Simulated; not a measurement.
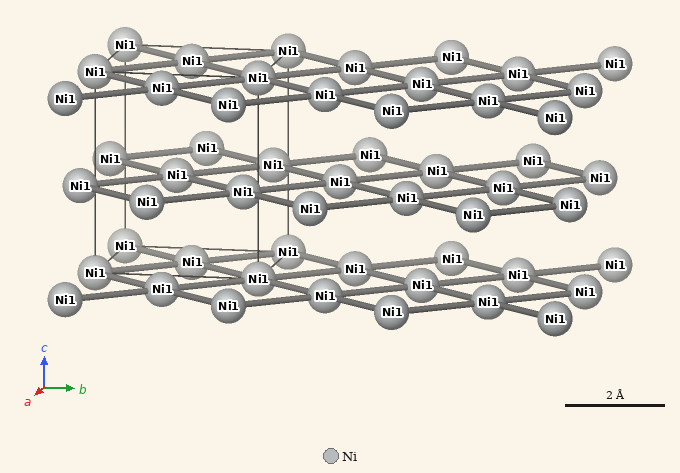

Fig. 1: The input geometry (ball-and-stick view of the cell 4 times as large as that of the calculation, set on its symmetry axes, repeated 2 × 3 × 1, seen slightly off an axis; atoms are numbered from 1 in the order of the input).

Ni: single-point calculation

- system: Ni (Fmmm, 1 atom in the cell)
- method: DFT, PBE, plane waves, PAW, spin-polarised

The structure derives from an entry of the Crystallography Open Database. Some settings of this run were made unusual or wrong on purpose. Figures and captions count atoms from 1; the log counts them from 0 in places.

## Input file
```yaml
crystal:
  lattice:
    - [0.0, 2.0844704813, 1.4951897967]
    - [1.697480181, 0.0, 1.4951897967]
    - [1.697480181, 2.0844704813, 0.0]
  atoms:
    - { symbol: Ni, position: [0.0, 0.0, 0.0], spin: 0.75 }
basis:
  ecutwfc: 520.0
kpoints:
  mp_grid: { grid: [1, 1, 1] }
hamiltonian:
  xc: pbe
scf:
  occupations: { method: gaussian, width: 0.15 }
  max_iter: 75
output:
  forces: true
  eigenvalues: true
  stress: true
magnetization:
  spin_polarized: true
```

Launched with:
```bash
dft run input.yaml --threads 1 --pin off --max-ram 2048MiB --backend cpu --events-out ev --progress --plain --runs-dir out
```

## The program's output
```
Engine: dft, x86_64-unknown-linux-gnu
Pseudopotentials: kind: paw
Pseudopotential: Ni, paw, valence charge 18, recommended cutoff 420 eV (normal), Ni.paw
Functional definition: PBE
  parameter kappa = 0.804
  parameter beta = 0.06672455060314922
  exchange = pbe_x(kappa = kappa, mu = beta*pi^2/3)
  correlation = pbe_c(beta = beta)
Crystal: 1 atoms, lattice volume = 10.581 Å³
Basis set: ecut = 520 eV, 285 PW (Γ), exchange–correlation on 40×36×40 points (8 copies of the dense FFT grid, shifted against one another)
Bands: 14, of which v1, the nominal top of the filled ones, is band 9 counted from 1 (8 counted from 0)
Symmetry: 8 space group operations
Space group: Fmmm (ITA 69), of the structure as read, at distance tolerance 2.2e-5 Å
Magnetic group: BNS 69.521 (UNI 619), of the structure as read, at distance tolerance 2.2e-5 Å
k-points: 1
Non-local potential: Ni, projectors of the file, l = 0: 3, l = 1: 2, l = 2: 3, l = 3: 1
PAW form: soft (Blöchl's): semilocal exchange-correlation on the pseudo side does not see the compensation charge
PAW one-centre angular grid: Ni, 590 points (default); XC on 64 Gauss nodes
Initial density: superposition of atomic densities (chi_scale 0.1, normalization cell)
Starting moments: Σ|m| = 0.75 μB on 1 of 1 site
Initial wavefunctions: pseudopotential atomic-orbital guess
Functional: x = pbe(κ = 0.804, μ = 0.2195149727645171), c = pbe(β = 0.06672455060314922)
SCF iter   1: F=—  HF=-5849.871965 eV  |F-HF|=—  |Δ(HF+E_count)|=         —  Δρ=2.79e-1 (↑1.74e-1 ↓2.79e-1)  dr2=5.91e-1  dr2_m=4.63e0  M=2.000 μB ∫|m|=2.005 μB  β_m=0.30  ethr=3.10e-3  ⟨swp⟩=4.0  Hψ=145  notcnv=0
Mixer restart at iter 1: flushing history
preconditioner: auto → none  [insulator: Δε(μ)=0.302 eV  Ē_g=24.380 eV  σ=0.150 eV  W_gap=0.85  n_scr=0 (ndim 8)  ℏωp=36.1 eV  f_vac=0.000  D(μ)=2.74/eV (n_scr^D=60)  ε∞_Penn≈3.2]
SCF iter   2: F=—  HF=-5850.096135 eV  |F-HF|=—  |Δ(HF+E_count)|=   2.24e-1  Δρ=1.91e-1 (↑1.40e-1 ↓1.91e-1)  dr2=2.07e-1  dr2_m=2.43e0  M=2.000 μB ∫|m|=2.015 μB  β_m=0.65  ethr=3.10e-3  ⟨swp⟩=2.0  Hψ=52  notcnv=0  defer=1
SCF iter   3: F=—  HF=-5850.729045 eV  |F-HF|=—  |Δ(HF+E_count)|=   6.33e-1  Δρ=4.50e-2 (↑4.48e-2 ↓4.50e-2)  dr2=3.63e-1  dr2_m=5.17e-3  M=2.000 μB ∫|m|=2.042 μB  β_m=0.51  ethr=1.15e-3  ⟨swp⟩=3.0  Hψ=58  notcnv=0  defer=1
SCF iter   4: F=—  HF=-5850.478946 eV  |F-HF|=—  |Δ(HF+E_count)|=   2.50e-1  Δρ=1.13e-2 (↑1.98e-3 ↓1.13e-2)  dr2=3.05e-3  dr2_m=2.52e-3  M=2.000 μB ∫|m|=2.042 μB  β_m=0.46  ethr=1.15e-3  ⟨swp⟩=2.5  Hψ=67  notcnv=0  defer=2
SCF iter   5: F=—  HF=-5850.480287 eV  |F-HF|=—  |Δ(HF+E_count)|=   1.34e-3  Δρ=6.46e-3 (↑1.39e-3 ↓6.46e-3)  dr2=8.88e-4  dr2_m=8.89e-4  M=2.000 μB ∫|m|=2.042 μB  β_m=0.73  ethr=1.69e-5  ⟨swp⟩=2.0  Hψ=38  notcnv=0  defer=2
SCF iter   6: F=—  HF=-5850.480898 eV  |F-HF|=—  |Δ(HF+E_count)|=   6.11e-4  Δρ=3.22e-4 (↑1.97e-4 ↓3.22e-4)  dr2=1.04e-6  dr2_m=5.00e-6  M=2.000 μB ∫|m|=2.043 μB  β_m=0.86  ethr=4.93e-6  ⟨swp⟩=2.0  Hψ=41  notcnv=0  defer=2
SCF iter   7: F=—  HF=-5850.480898 eV  |F-HF|=—  |Δ(HF+E_count)|=   6.48e-7  Δρ=4.55e-5 (↑3.66e-5 ↓4.55e-5)  dr2=2.11e-7  dr2_m=3.34e-8  M=2.000 μB ∫|m|=2.043 μB  β_m=0.87  ethr=5.76e-9  ⟨swp⟩=2.5  Hψ=49  notcnv=0  defer=2
SCF iter   8: F=-5850.480898 eV  HF=-5850.480898 eV  |F-HF|=1.89e-9  |Δ(HF+E_count)|=   8.02e-8  Δρ=2.04e-5 (↑4.58e-6 ↓2.04e-5)  dr2=7.75e-9  dr2_m=1.02e-8  M=2.000 μB ∫|m|=2.043 μB  ethr=5.56e-10  ⟨swp⟩=6.5  Hψ=147  notcnv=0
SCF 1 converged in 8 iterations: F = -5850.480898 eV  dr2 = 7.75e-9
  greatest PAW one-centre occupation: 1.068 electrons in one spin orbital (limit 2), on the Ni atom at site 0 (counted from 0), in its partial waves of l = 2
iteration 8: the least curvature of the free energy that was read at this close is 0.448 (0.477 in the run's own bands): not negative
SCF converged after 8 iterations
Magnetization: 2.0000 μB (10.0000 up, 8.0000 down)
Absolute magnetization: 2.0409 μB (∫|ρ↑−ρ↓|, with the PAW one-centre terms)
Spin contamination: 0.0013 ħ² per cell (⟨S²⟩ above its minimum at these occupations)
Per-site moments (μB) at R_I (Å): [(1.947435232664607, 0.9331103310907004)]
Free energy (F): -5850.480898 eV
Harris-Foulkes:  -5850.480898 eV  (|F-HF|=1.89e-9)
Internal energy: -5850.480898 eV  (E = F + TS)
E sigma→0 (E₀):  -5850.480898 eV
Fermi energy:    18.096708 eV
--- Per-component energies (eV) ---
  E_band       = -300.619619
  E_kinetic    = 267.629449
  E_local      = -3375.318204  (includes V_loc(G=0)·N_el)
  E_nonlocal   = 622.057953
  E_hartree    = 1398.863464
  E_xc         = -87.066899
  E_vxc        = -112.289575  (∫ρ·V_xc dr)
  E_paw        = -1616.978453  (= ΣΔE_a)
  E_vpaw       = -500.424658  (= ΣTr[D̂ρ^β])
  E_aug_tail   = 0.000228  (compensation charges beyond the density's cutoff)
  E_ewald      = -3059.668436
  E_smearing   = -0.000000  (= −TS)
  E_closure    = -0.000000  (closes the sum)
  Σ components = -5850.480898   (vs F -5850.480898, Δ=0.00e0)
--- Forces (eV/Å), atoms counted from 1 ---
  atom   1  Ni     0.00000000     0.00000000     0.00000000
  max |Σ_I F_I| component: 0.00e0 eV/Å
--- Stress (GPa, compression-positive) ---
      -17.583250       0.000000       0.000000
        0.000000     -26.821190      -0.000000
        0.000000      -0.000000     -69.085072
  P = ⅓ Tr σ = -37.8298 GPa (-378.298 kbar)
--- Band table (eV) ---
  k-point 0 ↑: bands = ["-86.7550", "-47.5406", "-46.7493", "-46.4417", "9.3650", "14.1813", "14.9750", "15.3480", "15.5903", "16.1872", "42.5933", "44.4106", "46.8654", "46.9148"]
  k-point 0 ↓: bands = ["-84.2406", "-44.6837", "-44.3616", "-44.2806", "9.7410", "15.1613", "16.5013", "17.3833", "18.8101", "19.5576", "42.7856", "44.3953", "47.4104", "47.4550"]
```

## Outcome

```csv
quantity,value
outcome,converged
space group (tolerance 0.01 Å),Fmmm (69)
electrons treated,18
free energy,−5850.4809 eV
Fermi energy,18.097 eV
gap on the k-point mesh,1.43 eV
net moment of the cell,2.00 μB
integrated absolute moment,2.04 μB
pressure,−37.83 GPa
largest force (length of the vector),under 0.001 eV/Å
hardware,"1 thread of Intel Xeon (Granite Rapids), 32 GiB of memory available, shared host"
wall time,0.52 s
peak memory,0.28 GiB
```

## Diagnosis

This input holds a deliberate fault: one k-point for a small cell (`kpoints.mp_grid.grid`). One point cannot sample the zone of a small cell. The run converged all the same; its numbers are those of the faulty input and shouldn't be used.
